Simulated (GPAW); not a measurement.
## TlBr: optical spectrum from first principles

Aim: the dielectric function of TlBr, and the optical constants that follow from it.

Main program and level: GPAW 26.7.0; DFT, PBE, plane-wave PAW (GPAW data sets), scalar-relativistic, RPA, optical limit.

## 1. The starting structure

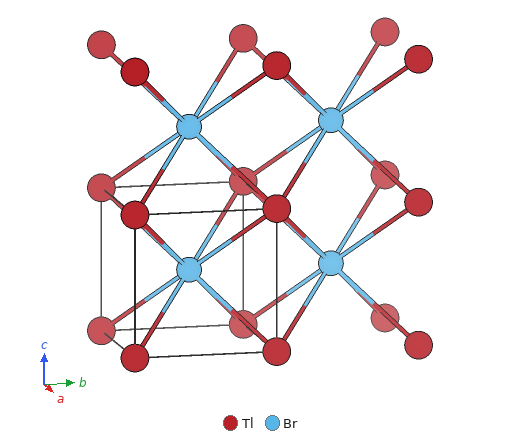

The starting structure, seen slightly off an axis (thallium red, bromine blue). 1×2×2 cells are drawn. Some periodic images of atoms are drawn too.

Structure file:

```
Tl Br
1.0
     3.98000    0.00000    0.00000
     0.00000    3.98000    0.00000
     0.00000    0.00000    3.98000
Tl Br
1 1
Direct
  0.00000 0.00000 0.00000
  0.50000 0.50000 0.50000
```

## 2. Bands for the response

The response needs many more empty bands than the density does.

This step: DFT, PBE, plane-wave PAW (GPAW data sets), scalar-relativistic, bands at fixed density (GPAW 26.7.0).

File nscf.py:

```python
from ase.dft.bandgap import bandgap
from gpaw import GPAW, FermiDirac

calc = GPAW('gs.gpw').fixed_density(kpts={'size': (9, 9, 9), 'gamma': True}, nbands=63, convergence={'bands': 57},
                                    occupations=FermiDirac(0.001), txt='nscf.txt')
print('gap (eV)', bandgap(calc, output=None)[0])
print('direct gap (eV)', bandgap(calc, direct=True, output=None)[0])
print('top band over the Fermi level (eV)', min(calc.get_eigenvalues(kpt=k)[56] for k in range(len(calc.get_ibz_k_points()))) - calc.get_fermi_level())
calc.write('full.gpw', mode='all')
```

Command:

```
> OMP_NUM_THREADS=1 python nscf.py
```

Numbers of over 12 decimals in the logs are rounded to 6 here.

The log of the run:

```text
Diagonalizing LCAO Hamiltonian
Converting LCAO to pw mode
convergence criteria:
- Maximum integral of absolute [eigenst]ate change: 4e-08 eV^2 / valence electron
maximum number of iterations: 150

SCF iterations
|iter     |      energy | eigst |  dens |
|iter:   1||             | +3.91 |       |
|iter:   2||             | +2.66 |       |
|iter:   3||             | +1.54 |       |
|iter:   4||             | +0.20 |       |
|iter:   5||             | -0.78 |       |
|iter:   6||             | -1.84 |       |
|iter:   7||             | -2.64 |       |
|iter:   8||             | -3.62 |       |
|iter:   9||             | -4.38 |       |
|iter:  10||             | -5.30 |       |
|iter:  11||             | -6.07 |       |
|iter:  12||             | -6.78 |       |
|iter:  13||             | -7.19 |       |
|iter:  14||             | -7.49c|       |
SCF steps: 14
  __  _  _
 | _ |_)|_||  |
 |__||  | ||/\| - 26.7.0

Versions:
  Python: 3.12.14
  ASE:    3.29.0
  Numpy:  2.5.5
  Scipy:  1.18.1
  Libxc:  7.0.0

Input parameters:
  mode=PW(ecut=500.0),
  convergence={'bands': 57},
  gpts=array([21, 21, 21]),
  kpts=MonkhorstPack(size=(9, 9, 9), gamma=True),
  maxiter=150,
  nbands=63,
  occupations=Occupations(name='fermi-dirac', width=0.001, fixmagmom=False),
  parallel={},
  xc=XC(name='PBE')

--- standard output ---
gap (eV) 2.091074
direct gap (eV) 2.091074
top band over the Fermi level (eV) 41.288558
```

It took 76 s on 1 thread of Arm Neoverse V2, shared host; peak memory 0.21 GiB.

Read-outs, printed or worked out from the files:

- gap on the k-mesh: 2.091 eV
- direct gap on the mesh: 2.091 eV

## 3. Dielectric function, RPA

Local fields let the induced charge screen the field inside the cell, which as a rule lowers ε, most along directions where the density is uneven.

This step: DFT, PBE, plane-wave PAW (GPAW data sets), scalar-relativistic, RPA, optical limit (GPAW 26.7.0).

File df.py:

```python
from gpaw.response.df import DielectricFunction

df = DielectricFunction('full.gpw', frequencies={'type': 'nonlinear', 'domega0': 0.03, 'omega2': 8},
                        ecut=50,
                        eta=0.15,
                        nbands=57,
                        txt='df.txt')
for direction in ['x']:
    df.get_dielectric_function(xc='RPA', direction=direction, filename=f'df_{direction}.csv')
```

Command:

```
> OMP_NUM_THREADS=1 python df.py
```

The log of the run:

```text
Using integrator: PointIntegrator
NonLinearFrequencyDescriptor(from 0.000 to 59.487 eV, 487 points)
Nonperiodic BCs:  [False False False]
Using integrator: PointIntegrator
NonLinearFrequencyDescriptor(from 0.000 to 59.487 eV, 487 points)
Nonperiodic BCs:  [False False False]

Calculating chi0 body with:
    Ground state adapter containing:
    Number of spins: 1
    Number of kpoints: 729
    Number of irreducible kpoints: 35
    Number of completely occupied states: 10
    Number of partially occupied states: 10

    Linear response parametrization:
    q_c: [0.0, 0.0, 0.0]
    Number of frequency points: 487
    Planewave cutoff: 50.0
    Number of bands: 57
    Number of planewaves: 57
    Broadening (eta): 0.15

Integrating chi0 body.

Symmetries of q_c:
    Direct symmetries (Uq -> q): 48
    Indirect symmetries (TUq -> q): 0
In total 48 allowed symmetries.

35 groups of equivalent kpoints. 95.198903% reduction.

Integral kind: spectral function

Calculating chi0 optical extensions with:
    Ground state adapter containing:
    Number of spins: 1
    Number of kpoints: 729
    Number of irreducible kpoints: 35
    Number of completely occupied states: 10
    Number of partially occupied states: 10

    Linear response parametrization:
    Number of frequency points: 487
    Planewave cutoff: 50.0
    Number of bands: 57
    Number of planewaves: 57
    Broadening (eta): 0.15
Integrating chi0 head and wings.

Symmetries of q_c:
    Direct symmetries (Uq -> q): 48
    Indirect symmetries (TUq -> q): 0
In total 48 allowed symmetries.

35 groups of equivalent kpoints. 95.198903% reduction.

Integral kind: spectral function wings
```

It took 9.9 s on 1 thread; peak memory 0.29 GiB.

Read-outs, printed or worked out from the files:

```
electronic dielectric constant ε∞, mean over x, y and z (by symmetry where fewer were run) : 5.638
main peak of Im epsilon, first axis                                                        : 4.834 eV
```

Some rows of df_x.csv (energy; Re and Im without local fields; Re and Im with them):

```text
0.000000, 6.501288, -0.000000, 5.637635, -0.000000
0.429336, 6.550002, 0.034802, 5.679262, 0.029756
0.878195, 6.715244, 0.078786, 5.820706, 0.067554
1.347938, 7.058599, 0.151338, 6.115907, 0.130634
1.840057, 7.776131, 0.388982, 6.739055, 0.342144
2.356191, 8.715116, 1.007207, 7.536122, 0.890116
2.898142, 8.856402, 2.442293, 7.548820, 2.197853
3.467895, 9.793893, 4.377535, 8.220551, 3.764243
4.067647, 9.348071, 8.615869, 7.779776, 7.138374
4.699832, 6.384888, 12.592230, 5.756326, 9.771325
5.367152, -0.057911, 8.599580, 0.224064, 7.102447
6.072622, -0.976132, 5.827604, -0.516085, 4.820202
6.819608, -1.035932, 3.913138, -0.795160, 3.379434
7.611886, -0.884646, 2.460575, -0.981472, 2.093457
8.453705, 0.155957, 3.157686, 0.752074, 2.073748
9.349861, 0.398792, 2.943573, 0.627345, 1.874329
10.305790, -0.979696, 1.538250, -0.574581, 1.586088
11.327680, 0.070964, 1.372739, 0.339414, 1.154451
12.422601, 0.431840, 1.374562, 0.567420, 0.907420
13.598673, -0.037175, 1.869014, 0.689173, 1.394429
```

Values under the direct gap are tails of Lorentzian lines. Im ε, E ∥ x against photon energy; read off at these points:

| photon energy (eV) | Im ε, E ∥ x |
| --- | --- |
| 0.0 | 0 |
| 1.0 | 0.0805 |
| 2.0 | 0.625 |
| 3.0 | 2.48 |
| 4.0 | 6.53 |
| 4.8 | 10.8 |
| 5.0 | 9.71 |
| 6.0 | 4.60 |
| 7.0 | 3.31 |
| 8.0 | 1.26 |
| 9.0 | 1.89 |
| 9.5 | 2.29 |
| 10.0 | 2.07 |
| 11.0 | 1.20 |
| 12.0 | 0.939 |
| 13.0 | 0.938 |

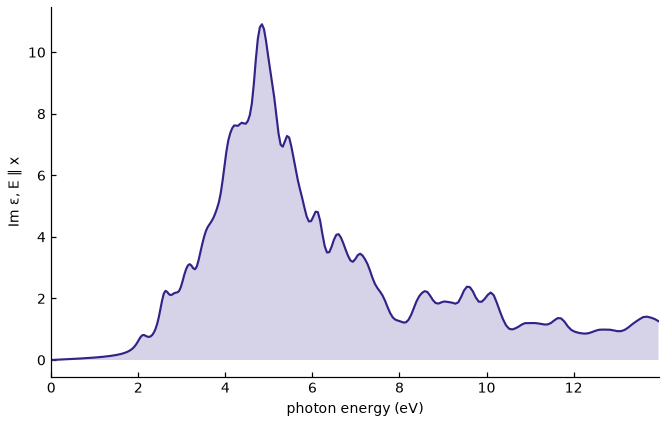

Im ε, E ∥ x, plotted against photon energy.

Re ε, E ∥ x against photon energy:

| photon energy (eV) | Re ε, E ∥ x |
| --- | --- |
| 0 | 5.64 |
| 1 | 5.88 |
| 2 | 6.99 |
| 3 | 7.85 |
| 4 | 8.25 |
| 5 | 0.729 |
| 6 | -0.431 |
| 7 | -0.434 |
| 8 | -0.0907 |
| 9 | 0.419 |
| 10 | 0.145 |
| 11 | 0.284 |
| 12 | 0.217 |
| 13 | 0.645 |

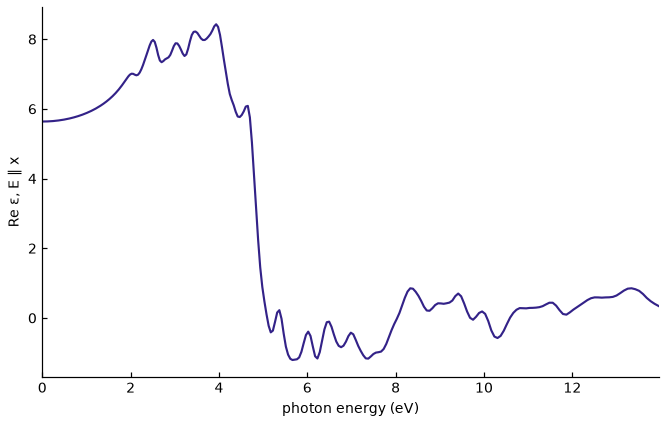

Re ε, E ∥ x against photon energy.

Table of refractive index n and extinction k by photon energy:

| photon energy (eV) | n | k |
| --- | --- | --- |
| 0 | 2.37 | 0 |
| 1 | 2.42 | 0.0166 |
| 2 | 2.65 | 0.118 |
| 3 | 2.84 | 0.437 |
| 4 | 3.06 | 1.07 |
| 5 | 2.29 | 2.12 |
| 6 | 1.45 | 1.59 |
| 7 | 1.21 | 1.37 |
| 8 | 0.767 | 0.824 |
| 9 | 1.09 | 0.871 |
| 10 | 1.05 | 0.981 |
| 11 | 0.871 | 0.689 |
| 12 | 0.769 | 0.611 |
| 13 | 0.944 | 0.497 |

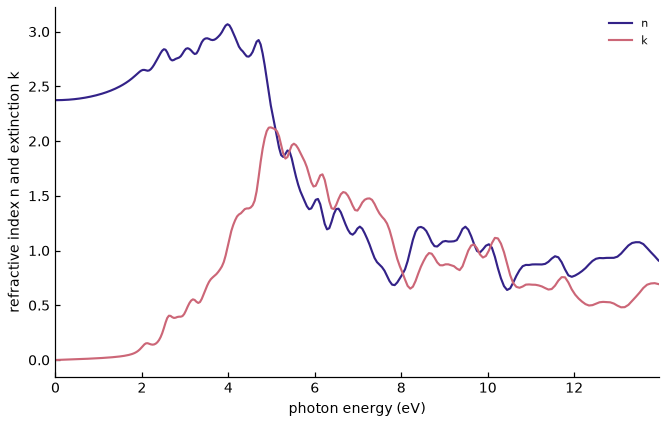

Refractive index n and extinction k, plotted against photon energy.

The reflectivity at normal incidence, E ∥ x has structure finer than the step of the table below, so its rows give means over 0.5 eV, whole bins alone (the curve runs from 0 to 14.0 eV). Peaks (eV: height): 4.98: 40.3, 7.38: 35.4, 8.70: 18.1, 10.31: 28.6, 11.79: 15.3.

The reflectivity at normal incidence, E ∥ x by photon energy; means over each step:

| photon energy (eV) | reflectivity at normal incidence, E ∥ x (%) |
| --- | --- |
| 0.5 | 16.8 |
| 1.0 | 17.3 |
| 1.5 | 18.5 |
| 2.0 | 20.2 |
| 2.5 | 22.6 |
| 3.0 | 23.6 |
| 3.5 | 26.0 |
| 4.0 | 30.0 |
| 4.5 | 32.5 |
| 5.0 | 39.5 |
| 5.5 | 37.7 |
| 6.0 | 34.6 |
| 6.5 | 30.5 |
| 7.0 | 30.8 |
| 7.5 | 34.4 |
| 8.0 | 20.1 |
| 8.5 | 14.4 |
| 9.0 | 15.3 |
| 9.5 | 16.8 |
| 10.0 | 20.9 |
| 10.5 | 21.7 |
| 11.0 | 12.2 |
| 11.5 | 11.7 |
| 12.0 | 12.1 |
| 12.5 | 7.07 |
| 13.0 | 6.25 |
| 13.5 | 8.23 |

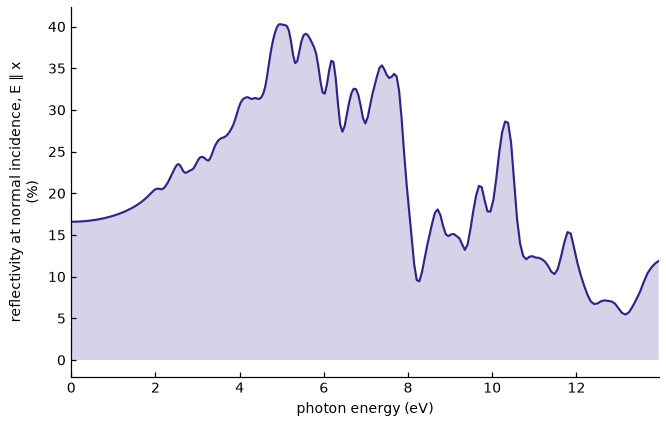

Reflectivity at normal incidence, E ∥ x, plotted against photon energy.

The loss function −Im 1/ε at q → 0, E ∥ x has structure finer than the step of the table below, so its rows give means over 0.5 eV, whole bins alone (the curve runs from 0 to 14.0 eV). Peaks (eV: height): 8.09: 0.808, 10.59: 1.01, 12.02: 1.02.

Values under the direct gap are tails of Lorentzian lines. Table of loss function −Im 1/ε at q → 0, E ∥ x by energy loss; means over each step:

| energy loss (eV) | loss function −Im 1/ε at q → 0, E ∥ x |
| --- | --- |
| 0.5 | 0.00109 |
| 1.0 | 0.00235 |
| 1.5 | 0.00434 |
| 2.0 | 0.0120 |
| 2.5 | 0.0254 |
| 3.0 | 0.0393 |
| 3.5 | 0.0480 |
| 4.0 | 0.0617 |
| 4.5 | 0.0798 |
| 5.0 | 0.104 |
| 5.5 | 0.149 |
| 6.0 | 0.208 |
| 6.5 | 0.257 |
| 7.0 | 0.287 |
| 7.5 | 0.362 |
| 8.0 | 0.693 |
| 8.5 | 0.457 |
| 9.0 | 0.511 |
| 9.5 | 0.447 |
| 10.0 | 0.491 |
| 10.5 | 0.814 |
| 11.0 | 0.799 |
| 11.5 | 0.743 |
| 12.0 | 0.943 |
| 12.5 | 0.792 |
| 13.0 | 0.696 |
| 13.5 | 0.578 |

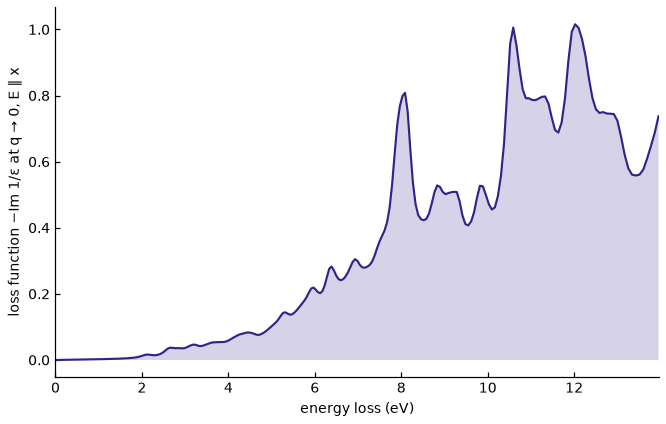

Loss function −Im 1/ε at q → 0, E ∥ x against energy loss.

At chosen wavelengths:

| wavelength (nm) | n | k | R (%) | 1/α |
| --- | --- | --- | --- | --- |
| 1064 | 2.45 | 0.021 | 17.6 | 4.1 µm |
| 800 | 2.51 | 0.036 | 18.6 | 1.8 µm |
| 633 | 2.64 | 0.100 | 20.3 | 502 nm |
| 450 | 2.75 | 0.385 | 22.5 | 93 nm |
| 405 | 2.85 | 0.490 | 24.3 | 66 nm |
| 248 | 2.29 | 2.123 | 40.3 | 9.3 nm |
| 193 | 1.31 | 1.382 | 27.7 | 11 nm |

Below the direct gap, k and the depth come from the tails of the Lorentzian lines, not from transitions.

## 4. Results

```
electronic dielectric constant ε∞, mean over x, y and z (by symmetry where fewer were run) (RPA) : 5.64
main peak of Im epsilon, first axis                                                              : 4.83 eV
```

At this level (PBE, RPA) TlBr has ε∞ = 5.64 and n = 2.41 at 1550 nm, and Im ε peaks at 4.8 eV. On the mesh the gap is 2.09 eV and the least direct gap 2.09 eV. Local fields change the static value along x from 6.50 to 5.64 (-13 %). Distinct maxima of Im ε, read by a parabola through the highest points, lie at 4.83 eV (11), 6.58 eV (4.1) and 9.58 eV (2.4). Excitons and phonon-assisted transitions are missing; PBE gaps are as a rule too small, which pulls the onset down and ε∞ up, while the missing spin-orbit coupling works the other way with such heavy atoms. Spin-orbit coupling is left out although heavy atoms are present. The sum runs over mesh points, so small or evenly spaced maxima can still be ripples of the mesh.

[Machine, clock and banner lines and Python warnings are left out of the logs.]

[Logs are printed without paths, hosts, clocks, repeated set-up lines and the standing remarks that a program may print on its own settings, such as how far it seeks lower states.]

[Hosts, paths, dates, database ids (printed as entryN), source tags and the programs' standing remarks are cut or masked in the printed files.]
